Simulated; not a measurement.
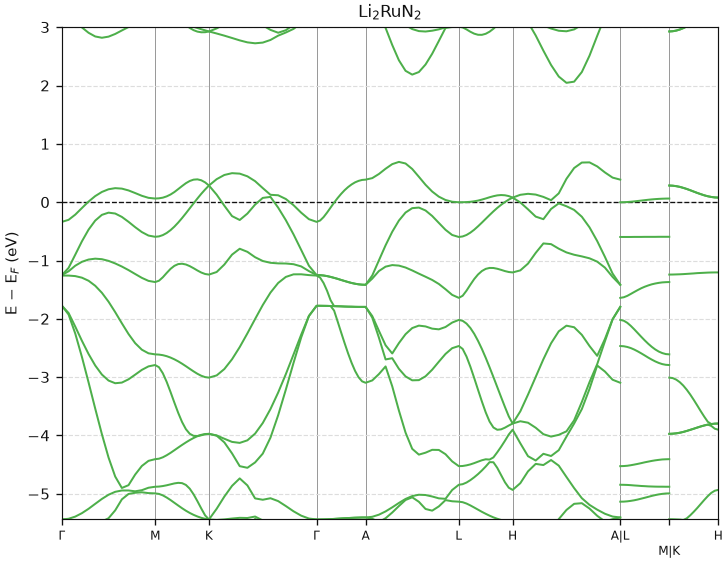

Band structure. Energies are counted from the Fermi level.

Which Bravais lattice do the labels of the path belong to?

A hexagonal (primitive) lattice: the path Γ–M–K–Γ–A–L–H–A|L–M|K–H runs through the special points of its Brillouin zone.

System: Li2RuN2, space group P-3m1 (No. 164), 5 atoms in the cell; a = 3.164 Å, c = 5.211 Å (hexagonal axes).

Method: PBE, built-in PAW, no spin polarisation, no spin-orbit coupling, 8×8×5 k mesh, 420 eV cutoff, Fermi-Dirac smearing of 0.05 eV.

Does this material conduct, going by its bands?

A metal: bands cross the Fermi level along this path.

Which levels at H lie nearest to the Fermi level?

At H the nearest levels lie 1.20 eV below and 0.08 eV above the Fermi level.

The k mesh is thin for a metal, so its Fermi level is uncertain. The cell comes from a database of computed structures, and whether it is the stable form of this composition wasn't checked. Bands are joined in order of energy, so crossings between the computed points show as kinks or gaps.

Timing: the PBE band structure behind this (5 atoms in its input) took 3.6 s of wall time on 2 threads of Arm Neoverse V1, with a peak memory of 0.34 GiB. The host was shared, so the time is rough. The program was a development build.
